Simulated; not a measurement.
**Formation energy and levels of the vacancy V_P in SrCd2P2 (P-3m1)**

Wanted: the transition levels of a vacancy in SrCd2P2 (P-3m1), from a cell of 40 host atoms with 1 P taken out.

Calculated with an electronic-structure code; place-levels on PBEsol runs: charge-transition levels and formation energies with image-charge correction and potential alignment at the atomic sites.

## (1) Set-up

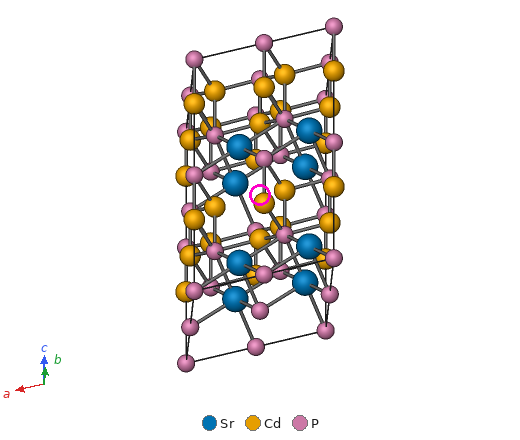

The starting structure, seen from a free direction (strontium blue, cadmium orange, phosphorus pink). A ring marks the centre wherever it is empty. Bonds to atoms that aren't drawn are left out. Some periodic images of atoms are drawn too.

The cell holds 39 atoms: 8 Sr, 16 Cd and 15 P. Cell: a = 8.618 Å, b = 8.618 Å, c = 14.368 Å, α = 90.0°, β = 90.0°, γ = 120.0°. It derives from SrCd2P2 (space group P-3m1). Nearest the centre at fractional (0.333, 0.667, 0.374): Cd31 at 2.62 Å, Cd2 at 2.62 Å, Cd12 at 2.62 Å, Cd13 at 2.75 Å, Sr35 at 3.08 Å, Sr15 at 3.08 Å, Sr25 at 3.08 Å, P33 at 4.31 Å.

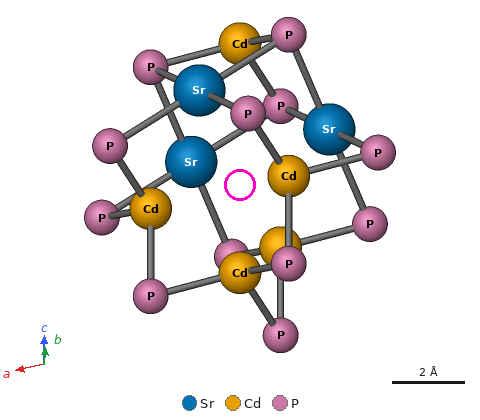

The atoms within 5 Å of the centre. A ring marks the centre wherever it is empty.

Screening for the image-charge correction: ε∞ = (12.06, 12.06, 10.95), ε0 = (18.72, 18.72, 23.60), computed on the host (DFPT, PBEsol).

The cell's shortest repeat is 8.6 Å.

## (2) What was run first

A transition level is the Fermi level at which two charge states cost the same, so each charge needs its own total energy, at its own relaxed structure.

The atoms start from small random displacements, which break the site symmetry. Forces are taken at the zone centre alone. The cell holds 1 electron fewer than the neutral one, with a uniform background that keeps it neutral on the whole.

One of the inputs; charge, spin and start change from state to state.

Input file qp1.relax/input.yaml:

```yaml
crystal:
  lattice:
    - [8.61848826, 0.0, 0.0]
    - [-4.30924413, 7.46382977, 0.0]
    - [0.0, 0.0, 14.36849301]
  atoms:
    - { symbol: Sr, position: [0.0, 0.0, 0.0] }
    - { symbol: Cd, position: [0.16666667, 0.33333333, 0.31757523] }
    - { symbol: Cd, position: [0.33333333, 0.16666667, 0.18242477] }
    - { symbol: P, position: [0.33333333, 0.16666667, 0.37372976] }
    - { symbol: P, position: [0.16666667, 0.33333333, 0.12627024] }
    - { symbol: Sr, position: [0.0, 0.0, 0.5] }
    - { symbol: Cd, position: [0.16666667, 0.33333333, 0.81757523] }
    - { symbol: Cd, position: [0.33333333, 0.16666667, 0.68242477] }
    - { symbol: P, position: [0.33333333, 0.16666667, 0.87372976] }
    - { symbol: P, position: [0.16666667, 0.33333333, 0.62627024] }
    - { symbol: Sr, position: [0.0, 0.5, 0.0] }
    - { symbol: Cd, position: [0.16666667, 0.83333333, 0.31757523] }
    - { symbol: Cd, position: [0.33333333, 0.66666667, 0.18242477] }
    - { symbol: P, position: [0.16666667, 0.83333333, 0.12627024] }
    - { symbol: Sr, position: [0.0, 0.5, 0.5] }
    - { symbol: Cd, position: [0.16666667, 0.83333333, 0.81757523] }
    - { symbol: Cd, position: [0.33333333, 0.66666667, 0.68242477] }
    - { symbol: P, position: [0.33333333, 0.66666667, 0.87372976] }
    - { symbol: P, position: [0.16666667, 0.83333333, 0.62627024] }
    - { symbol: Sr, position: [0.5, 0.0, 0.0] }
    - { symbol: Cd, position: [0.66666667, 0.33333333, 0.31757523] }
    - { symbol: Cd, position: [0.83333333, 0.16666667, 0.18242477] }
    - { symbol: P, position: [0.83333333, 0.16666667, 0.37372976] }
    - { symbol: P, position: [0.66666667, 0.33333333, 0.12627024] }
    - { symbol: Sr, position: [0.5, 0.0, 0.5] }
    - { symbol: Cd, position: [0.66666667, 0.33333333, 0.81757523] }
    - { symbol: Cd, position: [0.83333333, 0.16666667, 0.68242477] }
    - { symbol: P, position: [0.83333333, 0.16666667, 0.87372976] }
    - { symbol: P, position: [0.66666667, 0.33333333, 0.62627024] }
    - { symbol: Sr, position: [0.5, 0.5, 0.0] }
    - { symbol: Cd, position: [0.66666667, 0.83333333, 0.31757523] }
    - { symbol: Cd, position: [0.83333333, 0.66666667, 0.18242477] }
    - { symbol: P, position: [0.83333333, 0.66666667, 0.37372976] }
    - { symbol: P, position: [0.66666667, 0.83333333, 0.12627024] }
    - { symbol: Sr, position: [0.5, 0.5, 0.5] }
    - { symbol: Cd, position: [0.66666667, 0.83333333, 0.81757523] }
    - { symbol: Cd, position: [0.83333333, 0.66666667, 0.68242477] }
    - { symbol: P, position: [0.83333333, 0.66666667, 0.87372976] }
    - { symbol: P, position: [0.66666667, 0.83333333, 0.62627024] }
  host:
    repeats: [2, 2, 2]
    atoms:
      - { symbol: Sr, position: [0.0, 0.0, 0.0] }
      - { symbol: Cd, position: [0.33333333, 0.66666667, 0.63515045] }
      - { symbol: Cd, position: [0.66666667, 0.33333333, 0.36484955] }
      - { symbol: P, position: [0.66666667, 0.33333333, 0.74745951] }
      - { symbol: P, position: [0.33333333, 0.66666667, 0.25254049] }
total_charge: 1
basis:
  ecutwfc: 420
  xc_grid: 2
hamiltonian:
  xc: pbesol
kpoints:
  mp_grid: { grid: [1, 1, 1] }
scf:
  occupations: { method: fixed }
  max_iter: 100
output:
  forces: true
  charged_corrections:
    epsilon: [12.06, 12.06, 10.95]
    static_epsilon: [18.72, 18.72, 23.6]
    defect_position: [0.333333, 0.666667, 0.372837]
relax:
  f_tol: 0.02
  max_steps: 80
  random_displacement: { seed: 5778 }
checkpoint:
  write: "../qp1.relax.run"
  compress: false
  write_wavefunctions: true
  write_every: 100000
```

Launch:

```console
dft run input.yaml --threads 4 --pin off --max-ram 6594MiB --backend cpu --events-out ev --progress --plain --runs-dir out
```

The relaxed structure is kept and the sampling changed to a 2×2×2 shifted mesh.

The run of this state that the levels use, under PBEsol:

Input file qp1.point/input.yaml:

```yaml
crystal:
  checkpoint: "../qp1.relax.run"
  host: checkpoint
total_charge: 1
basis:
  ecutwfc: 420
  xc_grid: 2
hamiltonian:
  xc: pbesol
kpoints:
  mp_grid: { grid: [2, 2, 2], shift: [0.5, 0.5, 0.5] }
scf:
  occupations: { method: fermi_dirac, width: 0.01 }
  max_iter: 100
output:
  forces: true
  eigenvalues: true
  charged_corrections:
    epsilon: [12.06, 12.06, 10.95]
    static_epsilon: [18.72, 18.72, 23.6]
    defect_position: [0.333333, 0.666667, 0.372837]
  eigenstates: { localisation: true }
  populations: true
  band_densities: [{ bands: [v1, v1] }, { bands: [c1, c1] }]
  write_density: true
  write_potential: true
  volumetric_format: npy
  elf: true
checkpoint:
  read: "../qp1.relax.run"
  write: "../qp1.point.run"
  compress: false
  write_wavefunctions: false
  write_every: 100000
```

Relaxations under PBEsol at the zone centre alone; times on 4 threads of Arm Neoverse V2, shared host:

```csv
charge,moment (μB),occupations,outcome,steps,largest displacement against the far atoms (Å),time
0,1,fixed,converged,6,0.27,61 s
+1,0,fixed,converged,5,0.21,24 s
+2,1,fixed,converged,6,0.18,62 s
+3,0,fixed,not converged,-,-,30 s
+3,0,fermi-dirac,converged,5,0.18,51 s
```

Single points under PBEsol at a 2×2×2 shifted mesh; times on 4 threads of Arm Neoverse V2, shared host:

```csv
charge,moment (μB),occupations,outcome,time
0,1,fermi-dirac,converged,2.7 min
+1,0,fermi-dirac,converged,82 s
+2,1,fermi-dirac,converged,2.6 min
+3,0,fermi-dirac,converged,1.9 min
```

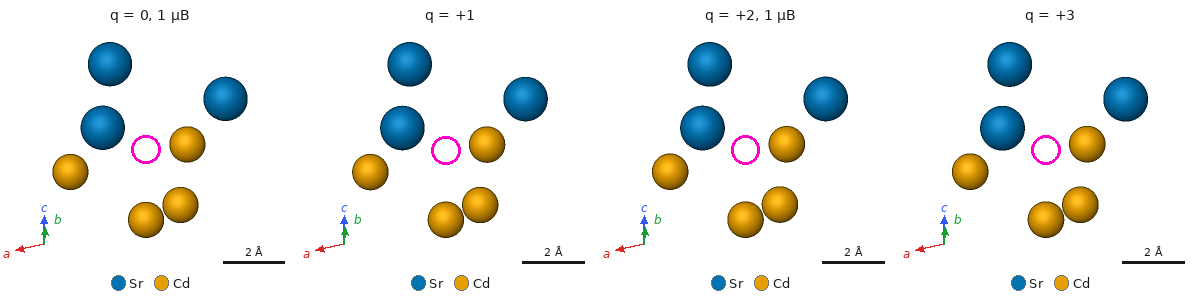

The structures near the centre after relaxation with PBEsol, by charge. A ring marks the centre wherever it is empty. Bonds to atoms that aren't drawn are left out.

Distances (Å) from the ideal centre to the nearest atoms after relaxation with PBEsol:

```csv
charge,moment (μB),1.,2.,3.,4.,5.,6.
0,1,Cd 2.59,Cd 2.64,Cd 2.64,Cd 2.64,Sr 3.26,Sr 3.27
+1,0,Cd 2.56,Cd 2.61,Cd 2.62,Cd 2.62,Sr 3.25,Sr 3.25
+2,1,Cd 2.57,Cd 2.60,Cd 2.61,Cd 2.61,Sr 3.23,Sr 3.24
+3,0,Cd 2.56,Cd 2.61,Cd 2.61,Cd 2.61,Sr 3.22,Sr 3.22
```

## (3) Placing the levels, PBEsol

A charged cell interacts with its images and the background, and its potential has another zero than the host's. place-levels removes the first by a point-charge model, screened by the static dielectric constant since the ions have relaxed around the charge, and the second by comparing potentials at atoms far from the defect.

The host is a run of the defect-free crystal in the same cutoffs, grids and k-points, so that basis and sampling errors cancel in part in the differences. The host is run in a cell of 5 atoms on a matching mesh. Its band edges are searched through the zone by a band path, so the gap is smaller than, or equal to, that on the mesh. Chemical potentials are energies per atom of P (black phosphorus), run with the same functional and cutoff.

Input file levels.point.yaml:

```yaml
host:
  run: host.point.run
states: [q0_M1.point.run, qp1.point.run, qp2_M1.point.run, qp3.point.run]
geometry_from:
  q0_M1.point.run: q0_M1.relax.run
  qp1.point.run: qp1.relax.run
  qp2_M1.point.run: qp2_M1.relax.run
  qp3.point.run: qp3.relax_smeared.run
  host.point.run: host.relax.run
chemical_potentials:
  P:
    energy: -740.035931
    dataset: <sha256 of the dataset>
```

Launch:

```console
dft place-levels levels.point.yaml -- --threads 4 --pin off --max-ram 6594MiB
```

Numbers of over 12 decimals in the logs are rounded to 6 here.

What it wrote:

```text
[... repeated set-up lines and file paths are left out, and long positions are rounded to six places ...]
(+3/+2) 0.000 eV above the valence edge (-0.646 eV without the band-filling correction), 0.687 eV under the conduction edge
(+2/+1) 0.000 eV above the valence edge (-0.558 eV without the band-filling correction), 0.687 eV under the conduction edge
(+1/0) 0.853 eV above the valence edge (+1.030 eV without the band-filling correction), in the conduction band
formation energy of charge +3: +1.590 eV with the Fermi level at the valence edge
formation energy of charge +2: +1.590 eV with the Fermi level at the valence edge
formation energy of charge +1: +1.590 eV with the Fermi level at the valence edge
formation energy of charge 0: +2.443 eV with the Fermi level at the valence edge
  edges by pbesol, gap 0.687 eV; the host is sampled to repeats of 17.24 Å
  the defect's cells are sampled to repeats of 17.24 Å, like sampling
  charge +3: -170034.0652 eV with its correction of -0.086 eV, at epsilon [18.72, 18.72, 23.6], aligned at sites: -0.3170 eV, mean over 29 atomic sites at or beyond 4.31 Å from the host's site at [0.3333, 0.6667, 0.3814] by the defect at [0.3333, 0.6667, [...]
  states[3] (qp3.point.run): levels filled in part (TS 0.010 eV): its energy is of no whole electron's
  charge +2: -170024.9266 eV with its correction of -0.140 eV, at epsilon [18.72, 18.72, 23.6], aligned at sites: -0.2624 eV, mean over 29 atomic sites at or beyond 4.31 Å from the host's site at [0.3333, 0.6667, 0.3814] by the defect at [0.3333, 0.6667, [...]
  states[2] (qp2_M1.point.run): levels filled in part (TS 0.003 eV): its energy is of no whole electron's
  charge +1: -170015.6998 eV with its correction of -0.129 eV, at epsilon [18.72, 18.72, 23.6], aligned at sites: -0.2248 eV, mean over 29 atomic sites at or beyond 4.31 Å from the host's site at [0.3333, 0.6667, 0.3814] by the defect at [0.3333, 0.6667, [...]
  charge 0: -0.005 eV for its dipole among its images, +0.000 omitted
  of states[3] (qp3.point.run): how wide its charge is, is not read beside other atoms or cores, and a band state would take no correction. [...]
  of states[2] (qp2_M1.point.run): how wide its charge is, is not read beside other atoms or cores, and a band state would take no correction. [...]
  of states[1] (qp1.point.run): how wide its charge is, is not read beside other atoms or cores, and a band state would take no correction. [...]
  of states[0] (q0_M1.point.run): a band-filling correction moves a carrier to the host's band edge, which changes its energy by -0.178 eV; [...]
```

Run time: 0.19 s. Hardware: 4 threads of Arm Neoverse V2, shared host.

Under PBEsol the gap is 0.69 eV, (+3/+2) 0.00 (with band filling), (+2/+1) 0.00 (with band filling), (+1/0) 0.85 (outside the gap) (with band filling) eV.

Levels between the charges placed, in eV above the valence top:

```csv
,gap (eV),(+3/+2),(+2/+1),(+1/0)
PBEsol,0.69,0.00,0.00,0.85
```

Corrections by state:

```csv
charge,moment (μB),image terms and alignment (eV),band filling (eV),ε used,"over the lowest of its charge, as the program ranks them, band filling apart (eV)"
+3,0.0,-0.086,-1.205,"principal values (18.72, 18.72, 23.60)",0.000
+2,1.0,-0.140,-0.558,"principal values (18.72, 18.72, 23.60)",0.000
+1,0.0,-0.129,-,"principal values (18.72, 18.72, 23.60)",0.000
0,1.0,-0.005,-0.178,-,0.000
```

From the program's caveats on the states, each cut to its opening words:

- charge +3, +2 (1 μB), +1: how wide its charge is, is not read beside other atoms or cores, and a band state would take no correction
- charge +3: a band-filling correction moves a carrier to the host's band edge, which changes its energy by -1.205 eV
- charge +3: its alignment with the host at atomic sites is doubtful: the mean over the far sites moves by +0.1307 eV from their farther parts to their nearer, more than [...]
- charge +3: the host's ions (past the first shell or, of a walk that freed a part, those that it held) aren't shown at rest: they stand up to 0.118 Å off their sites, 0.31 [...]
- charge +3: its sublattices stand up to 0.0507 Å off the host's, which by the two runs' forces adds about -0.17 eV to its energy against the host's, and moves the band [...]
- charge +3: its displacements don't fall off away from the defect: farther atoms stand 0.041 Å off the host's places
- charge +2 (1 μB): a band-filling correction moves a carrier to the host's band edge, which changes its energy by -0.558 eV
- charge +2 (1 μB): its alignment with the host at atomic sites is doubtful: the mean over the far sites moves by +0.0698 eV from their farther parts to their nearer, more than [...]
- charge +2 (1 μB): the host's ions (past the first shell or, of a walk that freed a part, those that it held) aren't shown at rest: they stand up to 0.124 Å off their sites, 0.55 [...]
- charge +2 (1 μB): its sublattices stand up to 0.0417 Å off the host's, which by the two runs' forces adds about -0.09 eV to its energy against the host's, and moves the band [...]
- charge +2 (1 μB): its displacements don't fall off away from the defect: farther atoms stand 0.049 Å off the host's places
- charge +2 (1 μB): its moments are held at its close (magnetization.spin_locking), by a field of 0.030 eV a Bohr magneton, and its energy and levels are of the state that this [...]
- charge +1: the host's ions (past the first shell or, of a walk that freed a part, those that it held) aren't shown at rest: they stand up to 0.130 Å off their sites, 1.68 [...]
- charge +1: its sublattices stand up to 0.0492 Å off the host's, which by the two runs' forces adds about -0.07 eV to its energy against the host's, and moves the band [...]

Chemical potentials of the elements' reference phases, run alike. Formation energies (elemental references), with the Fermi level at the valence top and at the conduction bottom (gap 0.69 eV):

```csv
charge,at valence top (eV),at conduction bottom (eV),correction included (eV)
+3,1.59,3.65,-1.29
+2,1.59,2.96,-0.70
+1,1.59,2.28,-0.13
0,2.44,2.44,-0.18
```

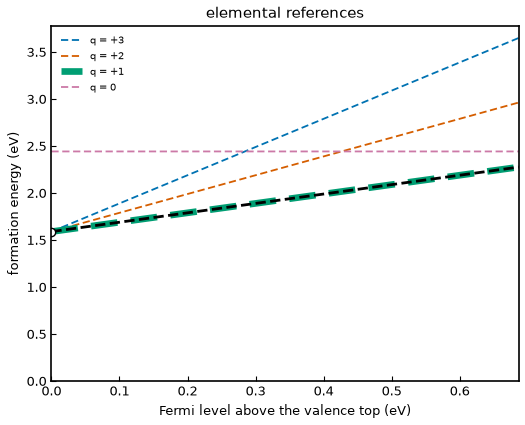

Formation energy against Fermi level; the thick line follows the lowest charge state and circles mark the transition levels.

Charge transition levels, in eV, zero at the valence-band top of the host:

```csv
,conduction bottom,valence top
V_P,0.69,0.00
```

```csv
,level,energy (eV)
V_P,(+3/+2),0.00
V_P,(+2/+1),0.00
V_P,(+1/0),0.85
```

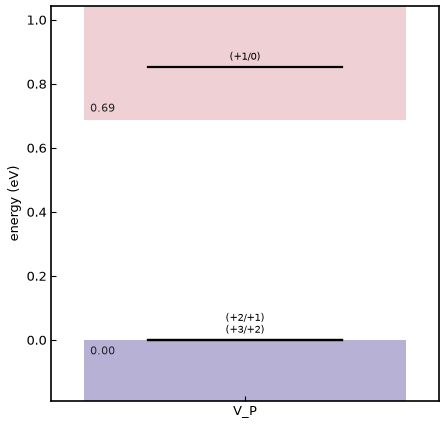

Charge transition levels. Shaded: valence and conduction bands.

## (4) place-levels, LDA

LDA on the same structure is run to see how far the result rests on the functional, though not on the errors that semilocal functionals share; the sampling changes too, to the zone centre alone, so differences hold both changes.

qp1.lda/input.yaml, as its differences from qp1.point/input.yaml of step 2:

```diff
@@ -8,5 +8,5 @@
 hamiltonian:
-  xc: pbesol
+  xc: lda
 kpoints:
-  mp_grid: { grid: [2, 2, 2], shift: [0.5, 0.5, 0.5] }
+  mp_grid: { grid: [1, 1, 1] }
 scf:
@@ -27,6 +27,4 @@
   volumetric_format: npy
-  elf: true
 checkpoint:
-  read: "../qp1.relax.run"
-  write: "../qp1.point.run"
+  write: "../qp1.lda.run"
   compress: false
```

Run time: 9.7 s. Hardware: 4 threads; peak memory 1 GiB; 36 s of CPU time.

Input file levels.lda.yaml:

```yaml
host:
  run: host.lda.run
states: [q0_M1.lda.run, qp1.lda.run, qp2_M1.lda.run, qp3.lda.run]
geometry_from:
  q0_M1.lda.run: q0_M1.relax.run
  qp1.lda.run: qp1.relax.run
  qp2_M1.lda.run: qp2_M1.relax.run
  qp3.lda.run: qp3.relax_smeared.run
  host.lda.run: host.relax.run
chemical_potentials:
  P:
    energy: -725.958304
    dataset: <sha256 of the dataset>
```

Launch:

```console
dft place-levels levels.lda.yaml -- --threads 4 --pin off --max-ram 6594MiB
```

What it wrote:

```text
[...]
formation energy of charge +3: -0.952 eV with the Fermi level at the valence edge
formation energy of charge +2: -0.952 eV with the Fermi level at the valence edge
formation energy of charge +1: -0.952 eV with the Fermi level at the valence edge
formation energy of charge 0: -0.444 eV with the Fermi level at the valence edge
  edges by lda, gap 0.472 eV; the host is sampled to repeats of 8.62 Å
[... the lines on each state left out ...]
```

The job ended after 0.19 s (4 threads).

Under LDA the gap is 0.47 eV, (+3/+2) 0.00 (with band filling), (+2/+1) 0.00 (with band filling), (+1/0) 0.51 (outside the gap) (with band filling) eV; the stage before (PBEsol, at other k-points) gave a gap of 0.69 eV and levels within 0.35 eV of these.

## (5) The ladder

Levels between neighbouring charges, in eV above each run's own valence top:

```csv
,gap (eV),(+3/+2),(+2/+1),(+1/0),CPU time a state at this stage (restarts are quicker than cold starts)
"PBEsol, 2×2×2 shifted mesh",0.69,0.00,0.00,0.85,8.3 min
"LDA on PBEsol structures, zone centre alone",0.47,0.00,0.00,0.51,77 s
```

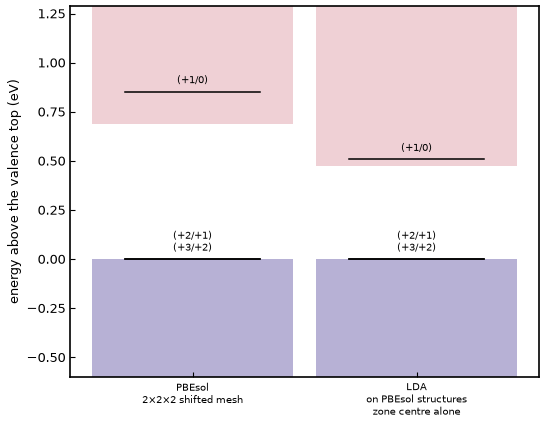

Levels between stable charges at each rung, each against its own band edges (shaded).

## (6) Summary of results

| Quantity | Value |
| --- | --- |
| gap of the host | 0.69 eV (PBEsol) |
| level (plus 3/plus 2) | 0.00 eV above the valence top (-0.65 eV above the valence top without the band-filling term) |
| level (plus 2/plus 1) | 0.00 eV above the valence top (-0.56 eV above the valence top without the band-filling term) |
| level (plus 1/0) | 0.85 eV above the valence top, past the conduction bottom (1.03 eV above the valence top without the band-filling term) |
| lowest of the charges placed, just above the valence top (0.02 eV) | +1 |
| lowest of the charges placed, just below the conduction bottom (0.02 eV) | +1 |
| lowest formation energy at mid-gap of the charges run, elemental references | 1.93 eV |

**Reading.** Of the charges placed (0, +1, +2 and +3), +1 is the lowest from 0.02 eV above the valence top to 0.02 eV below the conduction bottom, a gap of 0.69 eV. Charges below 0 were not placed, so these runs say nothing of levels that involve them. States placed: +3 at 0 μB; +2 at 1 μB; +1 at 0 μB; 0 at 1 μB. Other spin states or structures, where not listed, weren't placed. The program finds carriers beyond a band edge of the host and adds a band-filling term at charge 0 (-0.18 eV), +2 (-0.56 eV) and +3 (-1.20 eV); steps to such a charge show no bound level, and a defect level inside a band would be read the same way. The program doubts the alignment of potentials for at least one state, a sign that the cell is small. What this leaves open: the images are only 8.6 Å apart; PBEsol makes the gap too small and tends to spread out bound carriers; spin–orbit coupling, which can matter with heavy atoms, is left out; force components of up to 1.09 eV/Å remain in a run at the final settings.

[Logs are printed without paths, hosts, clocks, repeated set-up lines and the standing remarks that a program may print on its own settings, such as how far it seeks lower states.]

[Hosts, paths, dates, database ids (printed as entryN), source tags and the programs' standing remarks are cut or masked in the printed files.]

[Where a table of states has a column of steps, it counts the stored structures, which are thinned; the runs took as many ionic steps or more.]

[A defect's name tells the site on which it was built; relaxed atoms can leave that site.]

[For some hosts the program warned that the k-mesh of the response run may be too coarse for force constants and the static dielectric constant; such warnings are not shown here.]
